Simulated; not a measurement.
## Single-point calculation, with input and output: GaP

- system: GaP (6 atoms in the cell)
- method: DFT PBE, scalar-relativistic, plane waves, PAW, no spin polarisation

The structure derives from an entry of the Crystallography Open Database. It belongs to a series of runs on one base structure; here: the relaxed cell repeated 3 times. Figures and captions count atoms from 1; the log counts them from 0 in places.

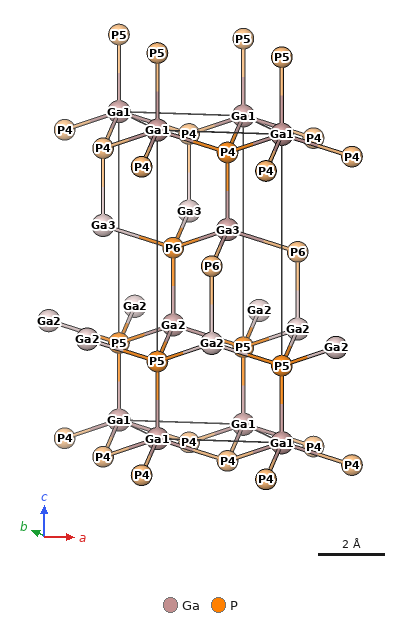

Figure 1. The input geometry (ball-and-stick view of the reduced cell, seen slightly off an axis; neighbours outside the cell are drawn fainter; atoms are numbered from 1 in the order of the input). An atom can appear more than once, as a periodic image.

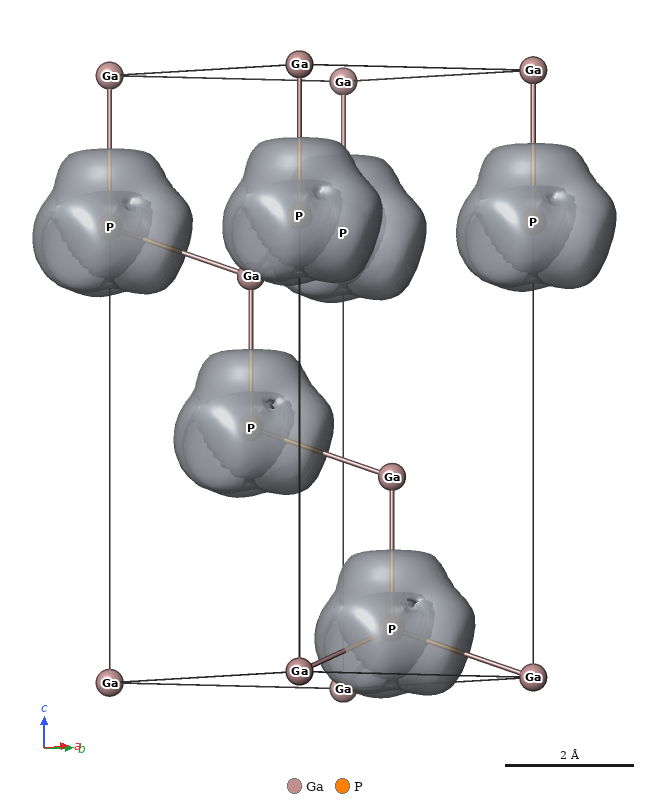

Figure 2. Isosurface of the ELF at 0.7 (grey), seen at an oblique angle. Core shells and regions of very low density are left out. Sticks mark near contacts. The outline is the calculation cell. Profiles from the grid: Ga–P (2.38 Å): the ELF is about 0.75 at the midpoint. Core electrons are frozen (PAW), so the fields are smoothed inside the atomic spheres.

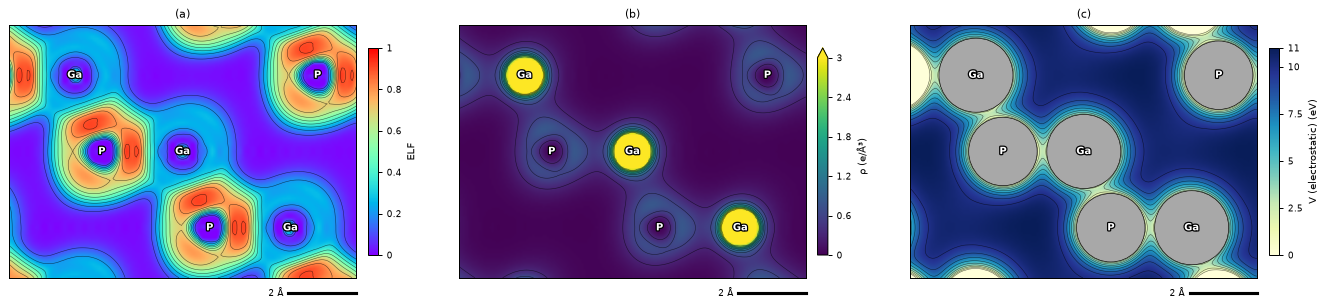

Figure 3. (a) electron localisation function; (b) valence electron density; (c) electrostatic potential (local pseudopotential plus Hartree) felt by an electron on the (11̄0) plane of the calculation cell. Grey discs, where drawn, cover atomic cores. The section cuts through Ga and P sites. Ga–P (2.38 Å): ρ at the midpoint is about 0.53 e/Å³; the ELF is about 0.75 at the midpoint. Away from the nuclei the density in this plane falls to 0.01 e/Å³ at its lowest. The strong features right at Ga lie inside the PAW spheres (semicore, d or f shells) and say nothing about bonding. Outside the cores the potential energy rises away from the atoms and is highest about 2.3 Å from the nearest atoms; outside the discs it spans about 10 eV, and its zero is arbitrary.

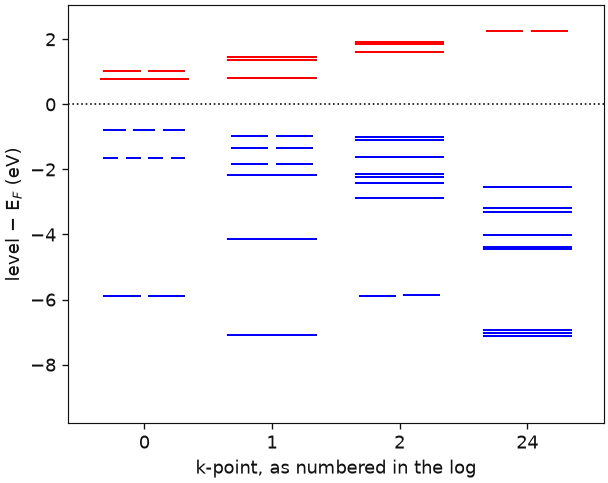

Figure 4. Kohn–Sham levels near the Fermi level (dotted) at the few k-points that the log prints; levels within 0.02 eV of each other stand side by side. Among these points the highest filled and lowest empty levels are 1.58 eV apart, which is the gap on the mesh.

These pictures come from the run below.

Input:
```yaml
crystal:
  lattice:
    - [2.7525368121, -2.7525368121, 0.0]
    - [2.7525368121, 0.0, -2.7525368121]
    - [5.5050736242, 5.5050736242, 5.5050736242]
  atoms:
    - { symbol: Ga, position: [1.0, 0.0, 0.0] }
    - { symbol: Ga, position: [0.3333333333, 0.3333333333, 0.6666666667] }
    - { symbol: Ga, position: [0.6666666667, 0.6666666667, 0.3333333333] }
    - { symbol: P, position: [0.6666666667, 0.6666666667, 0.0833333333] }
    - { symbol: P, position: [1.0, 0.0, 0.75] }
    - { symbol: P, position: [0.3333333333, 0.3333333333, 0.4166666667] }
basis:
  ecutwfc: 420
kpoints:
  mp_grid: { grid: [8, 8, 3] }
hamiltonian:
  xc: pbe
scf:
  occupations: { method: gaussian, width: 0.05 }
output:
  forces: true
  stress: true
  eigenvalues: true
  write_density: true
  write_potential: true
  elf: true
  volumetric_format: npy
```

Launched with:
```bash
dft run input.yaml --threads 2 --pin off --max-ram 5120MiB --backend cpu --events-out ev --progress --plain --runs-dir out
```

Output:
```
Engine: dft, x86_64-unknown-linux-gnu
Pseudopotentials: kind: paw
Pseudopotential: Ga, paw, valence charge 13, recommended cutoff 420 eV (normal), Ga.paw
Pseudopotential: P, paw, valence charge 5, recommended cutoff 420 eV (normal), P.paw
Functional definition: PBE
  parameter kappa = 0.804
  parameter beta = 0.06672455060314922
  exchange = pbe_x(kappa = kappa, mu = beta*pi^2/3)
  correlation = pbe_c(beta = beta)
Crystal: 6 atoms, lattice volume = 125.127 Å³
Basis set: ecut = 420 eV, 2515 PW (Γ), exchange–correlation on 54×54×128 points (8 copies of the dense FFT grid, shifted against one another)
Bands: 33, of which v1, the nominal top of the filled ones, is band 27 counted from 1 (26 counted from 0)
Symmetry: 18 space group operations
Space group: F-43m (ITA 216), of the structure as read, at distance tolerance 5.0e-5 Å
k-points: 25 of 192 (time reversal used)
Non-local potential: Ga, projectors of the file, l = 0: 2, l = 1: 2, l = 2: 3, l = 3: 1
Non-local potential: P, projectors of the file, l = 0: 2, l = 1: 2, l = 2: 2
PAW form: soft (Blöchl's): semilocal exchange-correlation on the pseudo side does not see the compensation charge
PAW one-centre angular grid: Ga, 590 points (default); XC on 64 Gauss nodes
PAW one-centre angular grid: P, 110 points (default); XC on 64 Gauss nodes
Initial density: superposition of atomic densities (neutral atoms: chi_scale 0, normalization atom), corrected by the library's trained network
Initial wavefunctions: pseudopotential atomic-orbital guess
Functional: x = pbe(κ = 0.804, μ = 0.2195149727645171), c = pbe(β = 0.06672455060314922)
SCF iter   1: F=—  HF=-13618.680855 eV  |F-HF|=—  |Δ(HF+E_count)|=         —  Δρ=1.50e-3  dr2=4.57e-3  ethr=1.77e-3  ⟨swp⟩=7.2  Hψ=3752  notcnv=0
preconditioner: auto → Resta (q_TF=auto, 2.372 Å⁻¹)  ε∞=4.1  [insulator: Δε(μ)=1.580 eV  Ē_g=13.814 eV  σ=0.050 eV  W_gap=1.00  n_scr=36 (ndim 8)  ℏωp=24.4 eV  f_vac=0.016  D(μ)=0.00/eV (n_scr^D=0)  ε∞_Penn≈4.1]
SCF iter   2: F=—  HF=-13618.675579 eV  |F-HF|=—  |Δ(HF+E_count)|=   5.28e-3  Δρ=1.08e-3  dr2=1.43e-3  ethr=8.46e-6  ⟨swp⟩=2.8  Hψ=1770  notcnv=0  defer=3
SCF iter   3: F=—  HF=-13618.675402 eV  |F-HF|=—  |Δ(HF+E_count)|=   1.77e-4  Δρ=4.45e-4  dr2=4.28e-4  ethr=2.65e-6  ⟨swp⟩=2.0  Hψ=1343  notcnv=0  defer=3
SCF iter   4: F=—  HF=-13618.675554 eV  |F-HF|=—  |Δ(HF+E_count)|=   1.52e-4  Δρ=1.96e-4  dr2=4.65e-5  ethr=7.92e-7  ⟨swp⟩=2.0  Hψ=1085  notcnv=0  defer=5
SCF iter   5: F=—  HF=-13618.675603 eV  |F-HF|=—  |Δ(HF+E_count)|=   4.94e-5  Δρ=5.09e-5  dr2=4.32e-6  ethr=8.61e-8  ⟨swp⟩=2.0  Hψ=1456  notcnv=0  defer=5
SCF iter   6: F=—  HF=-13618.675612 eV  |F-HF|=—  |Δ(HF+E_count)|=   8.90e-6  Δρ=1.85e-5  dr2=2.16e-7  ethr=8.00e-9  ⟨swp⟩=2.0  Hψ=1462  notcnv=0  defer=5
SCF iter   7: F=-13618.675612 eV  HF=-13618.675612 eV  |F-HF|=1.16e-10  |Δ(HF+E_count)|=   9.88e-8  Δρ=1.31e-6  dr2=2.38e-9  ethr=1.85e-10  ⟨swp⟩=14.2  Hψ=6351  notcnv=0
SCF 1 converged in 7 iterations: F = -13618.675612 eV  dr2 = 2.38e-9
  greatest PAW one-centre occupation: 0.994 electrons in one spin orbital (limit 2), on the Ga atom at site 2 (counted from 0), in its partial waves of l = 2
SCF converged after 7 iterations
Free energy (F): -13618.675612 eV
Harris-Foulkes:  -13618.675612 eV  (|F-HF|=1.16e-10)
Internal energy: -13618.675612 eV  (E = F + TS)
E sigma→0 (E₀):  -13618.675612 eV
Fermi energy:    7.505320 eV
--- Per-component energies (eV) ---
  E_band       = -191.039597
  E_kinetic    = 556.155218
  E_local      = -6661.263777  (includes V_loc(G=0)·N_el)
  E_nonlocal   = 1376.470532
  E_hartree    = 3075.438426
  E_xc         = -390.938574
  E_vxc        = -355.235884  (∫ρ·V_xc dr)
  E_paw        = -7675.640403  (= ΣΔE_a)
  E_vpaw       = -1258.039308  (= ΣTr[D̂ρ^β])
  E_aug_tail   = -0.000259  (compensation charges beyond the density's cutoff)
  E_ewald      = -3898.896775
  E_smearing   = -0.000000  (= −TS)
  E_closure    = 0.000000  (closes the sum)
  Σ components = -13618.675612   (vs F -13618.675612, Δ=0.00e0)
--- Forces (eV/Å), atoms counted from 1 ---
  atom   1  Ga    -0.00005956    -0.00005956    -0.00005956
  atom   2  Ga    -0.00005956    -0.00005956    -0.00005956
  atom   3  Ga    -0.00005956    -0.00005956    -0.00005956
  atom   4  P      0.00006003     0.00006003     0.00006003
  atom   5  P      0.00006003     0.00006003     0.00006003
  atom   6  P      0.00006003     0.00006003     0.00006003
  max |Σ_I F_I| component: 1.40e-6 eV/Å
--- Stress (GPa, compression-positive) ---
        0.042812      -0.009097      -0.009097
       -0.009097       0.042812      -0.009097
       -0.009097      -0.009097       0.042812
  P = ⅓ Tr σ = 0.0428 GPa (0.428 kbar)
--- Band table (eV; the first three rows and the last of 25) ---
  k-point 0: bands = ["-7.8270", "-7.8270", "-7.7708", "-7.7706", "-7.7706", "-7.7520", "-7.7520", "-7.7520", "-7.7520", "-7.6799", "-7.6799", "-7.6766", "-7.6766", "-7.6766", "-7.6766", "-5.5581", "-4.3086", "-4.3086", "1.6144", "1.6144", "5.8429", "5.8429", "5.8429", "5.8429", "6.7129", "6.7130", "6.7130", "8.2959", "8.5187", "8.5187", "10.6053", "10.6055", "10.6055"]
  k-point 1: bands = ["-7.8417", "-7.8032", "-7.7804", "-7.7672", "-7.7672", "-7.7593", "-7.7593", "-7.7484", "-7.7484", "-7.6799", "-7.6799", "-7.6792", "-7.6792", "-7.6737", "-7.6737", "-5.4040", "-4.9616", "-3.6962", "0.4285", "3.3732", "5.3316", "5.6615", "5.6615", "6.1700", "6.1700", "6.5354", "6.5354", "8.3221", "8.8541", "8.9646", "10.8797", "10.8797", "10.9809"]
  k-point 2: bands = ["-7.8334", "-7.8308", "-7.7822", "-7.7668", "-7.7660", "-7.7486", "-7.7485", "-7.7482", "-7.7447", "-7.6846", "-7.6810", "-7.6806", "-7.6789", "-7.6753", "-7.6718", "-5.3848", "-4.1586", "-4.1547", "1.6274", "1.6367", "4.6161", "5.0895", "5.2842", "5.3476", "5.8804", "6.3949", "6.5071", "9.1036", "9.3644", "9.4235", "10.5753", "11.0665", "11.1063"]
  k-point 24: bands = ["-7.8602", "-7.8547", "-7.8503", "-7.7415", "-7.7388", "-7.7334", "-7.7317", "-7.7223", "-7.7195", "-7.6947", "-7.6903", "-7.6843", "-7.6737", "-7.6729", "-7.6699", "-3.1912", "-2.9881", "-2.8369", "0.3907", "0.4638", "0.5760", "3.0542", "3.1140", "3.4946", "4.1965", "4.3192", "4.9514", "9.7453", "9.7495", "10.6063", "11.5082", "11.5193", "11.7385"]
```

Summary:

```csv
quantity,value
outcome,converged
space group (tolerance 0.01 Å),F-43m (216)
electrons treated,54
free energy,−13618.6756 eV
Fermi energy,7.505 eV
gap on the k-point mesh,1.58 eV
pressure,0.04 GPa
largest force (length of the vector),under 0.001 eV/Å
hardware,"2 threads of Intel Xeon @ 2.50GHz (Skylake/Cascade Lake), 32 GiB of memory available, shared host"
wall time,5 s (CPU time 9.8 s)
peak memory,0.45 GiB
```
